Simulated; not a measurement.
## ZrB: field-gradient calculation

ZrB (Fm-3m, 2 atoms in the cell), computed with DFT, PBE, plane-wave PAW, default files, scalar-relativistic, no spin polarisation.

The structure derives from an entry of the Crystallography Open Database. Figures and captions count atoms from 1; the log counts them from 0 in places.

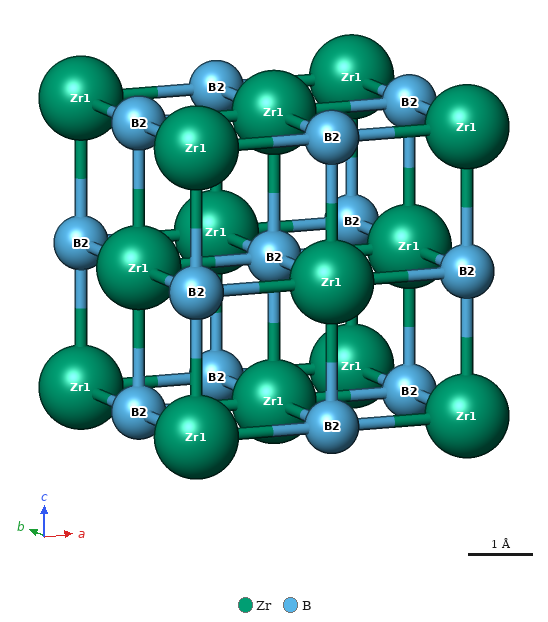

Fig. 1: The structure as given in the input (ball-and-stick view of the cell 4 times as large as that of the calculation, set on its symmetry axes, seen slightly off an axis; atoms are numbered from 1 in the order of the input).

**Key numbers**

| quantity | value |
| --- | --- |
| outcome | converged |
| space group (tolerance 0.01 Å) | Fm-3m (225) |
| electrons treated | 15 |
| free energy | −4340.1215 eV |
| Fermi energy | 14.571 eV |
| pressure | 34.85 GPa |
| field gradient V_zz (10²¹ V/m²) | zero at all sites |
| largest force (length of the vector) | under 0.001 eV/Å |
| hardware | 1 thread of Arm Neoverse V1, 24 GiB of memory available, shared host |
| wall time | 5 s |
| peak memory | 0.34 GiB |

The source structure is a doubtful database entry. The program warns: the field gradients leave out spin–orbit coupling. The cell is under a pressure of 35 GPa at this level, so it is not at its equilibrium volume.

**Input file**
```yaml
crystal:
  lattice:
    - [0.0, 2.325, 2.325]
    - [2.325, 0.0, 2.325]
    - [2.325, 2.325, 0.0]
  atoms:
    - { symbol: Zr, position: [0.0, 0.0, 0.0] }
    - { symbol: B, position: [0.5, 0.5, 0.5] }
kpoints:
  mp_grid: { grid: [11, 11, 11] }
scf:
  occupations: { method: fermi_dirac, width: 0.05 }
hamiltonian:
  xc: pbe
  pseudopotentials: { kind: paw }
output:
  forces: true
  stress: true
  populations: true
  efg:
    quadrupole_moments_barn: { Zr: -0.176, B: 0.04059 }
    contact_densities: true
  write_density: true
  write_potential: true
  elf: true
  volumetric_format: npy
```

Command:
```bash
dft run input.yaml --threads 1 --pin off --max-ram 3072MiB --backend cpu --events-out ev --progress --plain --runs-dir out
```

**What the program printed**
```
Zr: output.efg is read without spin–orbit coupling, which moves field gradients at and beside such atoms by some per cent and up to a factor of two; PAW files take it under magnetization.noncollinear and magnetization.spin_orbit
Engine: dft, aarch64-unknown-linux-gnu
Pseudopotentials: kind: paw
Pseudopotential: Zr, paw, valence charge 12, recommended cutoff 420 eV (normal), Zr.paw
Pseudopotential: B, paw, valence charge 3, recommended cutoff 420 eV (normal), B.paw
Functional definition: PBE
  parameter kappa = 0.804
  parameter beta = 0.06672455060314922
  exchange = pbe_x(kappa = kappa, mu = beta*pi^2/3)
  correlation = pbe_c(beta = beta)
Crystal: 2 atoms, lattice volume = 25.136 Å³
Basis set: ecut = 420 eV, 531 PW (Γ), exchange–correlation on 48×48×48 points (8 copies of the dense FFT grid, shifted against one another)
Bands: 12, of which v1, the nominal top of the filled ones, is band 8 counted from 1 (7 counted from 0)
Symmetry: 48 space group operations
Space group: Fm-3m (ITA 225), of the structure as read, at distance tolerance 2.9e-5 Å
k-points: 56 of 1331
Non-local potential: Zr, projectors of the file, l = 0: 3, l = 1: 2, l = 2: 2, l = 3: 2
Non-local potential: B, projectors of the file, l = 0: 2, l = 1: 2, l = 2: 1
PAW form: soft (Blöchl's): semilocal exchange-correlation on the pseudo side does not see the compensation charge
PAW one-centre angular grid: Zr, 590 points (default); XC on 64 Gauss nodes
PAW one-centre angular grid: B, 110 points (default); XC on 64 Gauss nodes
Initial density: superposition of atomic densities (neutral atoms: chi_scale 0, normalization atom), corrected by the library's trained network
Initial wavefunctions: pseudopotential atomic-orbital guess
Functional: x = pbe(κ = 0.804, μ = 0.2195149727645171), c = pbe(β = 0.06672455060314922)
SCF iter   1: F=—  HF=-4340.121933 eV  |F-HF|=—  |Δ(HF+E_count)|=         —  Δρ=2.90e-3  dr2=2.01e-3  ethr=1.77e-3  ⟨swp⟩=5.0  Hψ=3385  notcnv=0
preconditioner: auto → none  [metal: Δε(μ)=0.027 eV  Ē_g=18.334 eV  σ=0.050 eV  W_gap=0.13  n_scr=8 (ndim 8)  ℏωp=26.7 eV  f_vac=0.000  D(μ)=1.19/eV (n_scr^D=14)  sad-step TF]
SCF iter   2: F=—  HF=-4340.121605 eV  |F-HF|=—  |Δ(HF+E_count)|=   3.28e-4  Δρ=1.89e-3  dr2=8.15e-4  ethr=1.34e-5  ⟨swp⟩=2.2  Hψ=1403  notcnv=0
SCF iter   3: F=—  HF=-4340.121484 eV  |F-HF|=—  |Δ(HF+E_count)|=   1.20e-4  Δρ=3.25e-4  dr2=2.02e-5  ethr=5.43e-6  ⟨swp⟩=1.9  Hψ=870  notcnv=0
SCF iter   4: F=—  HF=-4340.121480 eV  |F-HF|=—  |Δ(HF+E_count)|=   4.18e-6  Δρ=1.10e-4  dr2=1.30e-6  ethr=1.35e-7  ⟨swp⟩=2.4  Hψ=1040  notcnv=0
SCF iter   5: F=—  HF=-4340.121480 eV  |F-HF|=—  |Δ(HF+E_count)|=   3.48e-8  Δρ=5.07e-5  dr2=8.44e-7  ethr=8.66e-9  ⟨swp⟩=2.6  Hψ=1085  notcnv=0
SCF iter   6: F=-4340.121480 eV  HF=-4340.121480 eV  |F-HF|=2.30e-8  |Δ(HF+E_count)|=   2.48e-7  Δρ=1.47e-5  dr2=3.59e-8  ethr=6.67e-10  ⟨swp⟩=6.3  Hψ=3640  notcnv=0
SCF 1 converged in 6 iterations: F = -4340.121480 eV  dr2 = 3.59e-8
  greatest PAW one-centre occupation: 0.996 electrons in one spin orbital (limit 2), on the Zr atom at site 0 (counted from 0), in its partial waves of l = 0
```

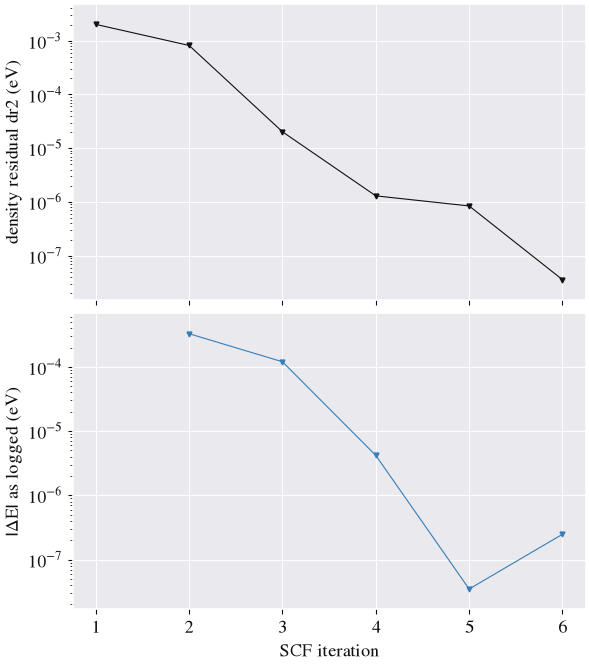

Fig. 2: Convergence of the self-consistent field: density residual dr2 and size of the energy change against the SCF iteration. The residual falls at every step.

```
SCF converged after 6 iterations
Free energy (F): -4340.121480 eV
Harris-Foulkes:  -4340.121480 eV  (|F-HF|=2.30e-8)
Internal energy: -4340.111824 eV  (E = F + TS)
E sigma→0 (E₀):  -4340.116652 eV
Entropy (-TS):   -0.009656 eV (-4.828 meV/atom)
Fermi energy:    14.571014 eV
--- Per-component energies (eV) ---
  E_band       = -41.886148
  E_kinetic    = 388.717712
  E_local      = -561.403365  (includes V_loc(G=0)·N_el)
  E_nonlocal   = 92.638361
  E_hartree    = 177.371686
  E_xc         = -196.904159
  E_vxc        = -233.228472  (∫ρ·V_xc dr)
  E_paw        = -3032.905553  (= ΣΔE_a)
  E_vpaw       = -83.350845  (= ΣTr[D̂ρ^β])
  E_aug_tail   = 0.000018  (compensation charges beyond the density's cutoff)
  E_ewald      = -1207.626524
  E_smearing   = -0.009656  (= −TS)
  E_closure    = 0.000000  (closes the sum)
  Σ components = -4340.121480   (vs F -4340.121480, Δ=0.00e0)
--- Forces (eV/Å), atoms counted from 1 ---
  atom   1  Zr    -0.00000000     0.00000000     0.00000000
  atom   2  B      0.00000000     0.00000000     0.00000000
  max |Σ_I F_I| component: 3.16e-30 eV/Å
--- Stress (GPa, compression-positive) ---
       34.854364      -0.000000       0.000000
        0.000000      34.854364      -0.000000
        0.000000       0.000000      34.854364
  P = ⅓ Tr σ = 34.8544 GPa (348.544 kbar)
--- PAW observables at the nuclei: V_zz in 10²¹ V/m², potentials from the cell's mean, atoms counted from 1 ---
  atom   1  Zr V_zz =    +0.000000   η = 0.0000   by run symmetry: forbidden   C_q = -0.0000 MHz
            electrostatic potential = -5931.358746 V   contact ρ = 490525.557080 e/Å³
  atom   2  B  V_zz =    -0.000000   η = 0.0000   by run symmetry: forbidden   C_q = -0.0000 MHz
            electrostatic potential = -334.353202 V   contact ρ = 489.226117 e/Å³
--- Band table (eV; the first three rows and the last of 56) ---
  k-point 0: bands = ["-32.2038", "-9.9505", "-9.9505", "-9.9505", "6.2351", "16.4835", "16.4835", "16.4835", "18.2613", "18.2613", "18.3803", "18.3803"]
  k-point 1: bands = ["-32.1943", "-10.0324", "-9.9581", "-9.9581", "6.4612", "15.8261", "16.2688", "16.2688", "17.1747", "17.1747", "18.7066", "20.1265"]
  k-point 2: bands = ["-32.1688", "-10.2462", "-9.9782", "-9.9782", "7.0924", "14.6177", "15.1847", "15.1847", "17.5257", "17.5257", "19.1414", "22.1521"]
  k-point 55: bands = ["-32.0438", "-10.5799", "-10.5345", "-10.2688", "9.0894", "13.1174", "13.6516", "13.9650", "19.3007", "20.0121", "21.5854", "23.1633"]
--- Löwdin populations: 2 sites ---
  site symbol       q [e]
     0     Zr     11.4204
     1      B      3.5535
  spilling = 0.001741 (of n_electrons = 15.000000)
```

**File populations.tsv**
```
# site	symbol	l	j	q
# orbitals = lowdin
# n_electrons = 15.000000
# spilling = 0.001741
0	Zr	0_4S	-	1.884619
0	Zr	0_5S	-	0.456975
0	Zr	1_4P	-	5.943143
0	Zr	2_4D	-	3.135637
1	B	0_2S	-	1.073696
1	B	1_2P	-	2.479813
```

**File rho_z.tsv**
```
# z_ang	rho[e/angstrom^3]
# format = dft-planar-average/11
# lattice	0.000000000	2.325000000	2.325000000
# lattice	2.325000000	0.000000000	2.325000000
# lattice	2.325000000	2.325000000	0.000000000
# sites	2
# site	40	0.000000000	0.000000000	0.000000000
# site	5	2.325000000	2.325000000	2.325000000
0.000000	9.451371e-1
0.137002	9.377435e-1
0.274004	9.085858e-1
0.411006	8.455048e-1
0.548008	7.477644e-1
0.685010	6.326027e-1
0.822012	5.256257e-1
0.959014	4.454947e-1
1.096016	3.961557e-1
1.233017	3.699962e-1
1.370019	3.564918e-1
1.507021	3.491578e-1
1.644023	3.466154e-1
1.781025	3.491578e-1
1.918027	3.564918e-1
2.055029	3.699962e-1
2.192031	3.961557e-1
2.329033	4.454947e-1
2.466035	5.256257e-1
2.603037	6.326027e-1
2.740039	7.477644e-1
2.877041	8.455048e-1
3.014043	9.085858e-1
3.151045	9.377435e-1
```

**File v_z.tsv**
```
# z_ang	v_es[eV]	v_tot[eV]
# format = dft-planar-average/11
# xc	pbe
# density_cutoff_ev	1680
# datasets	Zr=:simpson_from_first_knot:soft	B=:simpson_from_first_knot:soft
# lattice	0.000000000	2.325000000	2.325000000
# lattice	2.325000000	0.000000000	2.325000000
# lattice	2.325000000	2.325000000	0.000000000
# sites	2
# site	40	0.000000000	0.000000000	0.000000000
# site	5	2.325000000	2.325000000	2.325000000
0.000000	-1.041339e0	-1.445008e1
0.137002	-6.807349e-1	-1.406007e1
0.274004	3.572165e-1	-1.292243e1
0.411006	1.944593e0	-1.114621e1
0.548008	3.904186e0	-8.908463e0
0.685010	5.991102e0	-6.478686e0
0.822012	7.800098e0	-4.300853e0
0.959014	8.929007e0	-2.822316e0
1.096016	9.246512e0	-2.224593e0
1.233017	8.992551e0	-2.316934e0
1.370019	8.545515e0	-2.740462e0
1.507021	8.178193e0	-3.169879e0
1.644023	8.041099e0	-3.347137e0
1.781025	8.178193e0	-3.169879e0
1.918027	8.545515e0	-2.740462e0
2.055029	8.992551e0	-2.316934e0
2.192031	9.246512e0	-2.224593e0
2.329033	8.929007e0	-2.822316e0
2.466035	7.800098e0	-4.300853e0
2.603037	5.991102e0	-6.478686e0
2.740039	3.904186e0	-8.908463e0
2.877041	1.944593e0	-1.114621e1
3.014043	3.572165e-1	-1.292243e1
3.151045	-6.807349e-1	-1.406007e1
```

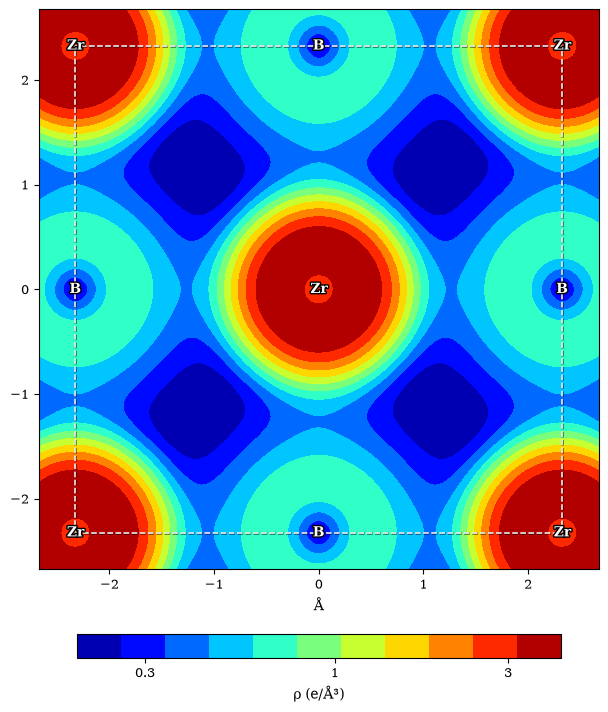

Fig. 3: Valence pseudo-density on the (010) plane of the conventional cell. The section cuts through Zr and B sites. Zr–B (2.33 Å): the density is about 0.47 e/Å³ at the midpoint. Away from the nuclei the density in this plane falls to 0.19 e/Å³ at its lowest. Core electrons are frozen (PAW), so the fields are smoothed inside the atomic spheres.

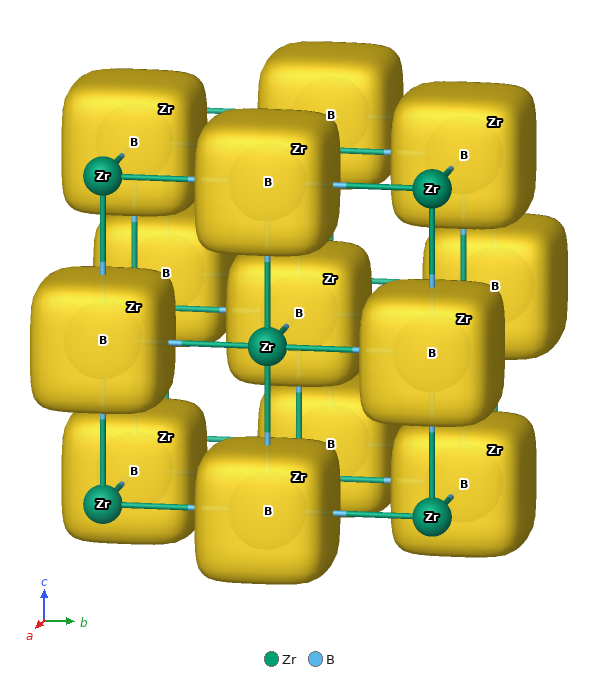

Fig. 4: Isosurface of the electron localisation function at 0.55 (yellow), seen slightly off an axis. Only the valence region is drawn (cores and ρ < 0.01 e/Å³ removed). Sticks mark near contacts. The outline is the cell set on symmetry axes. Values along the shortest contacts: Zr–B (2.33 Å): the ELF peaks at about 0.70 in the valence shell of B, 0.8 Å from its nucleus, and drops to about 0.25 between the two atoms (a polar contact without a shared pair, in a metal).

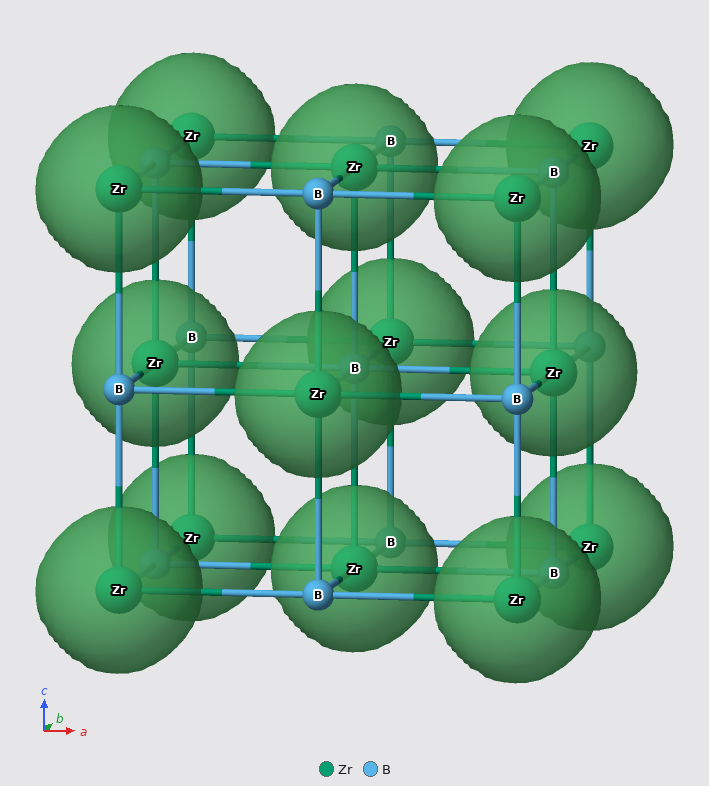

Fig. 5: Isosurface of the valence charge density (pseudo) at 0.8 e/Å³ (green), seen slightly off an axis. Sticks mark near contacts. The outline is the cell set on symmetry axes. At this value the density breaks into separate islands; it holds about 50 % of the electrons treated as valence (semicore included). It is pinched off along the Zr–B (2.33 Å) contacts. On the grid the lowest density along these lines, outside the cores, is 0.44 e/Å³ (Zr–B, 2.33 Å).
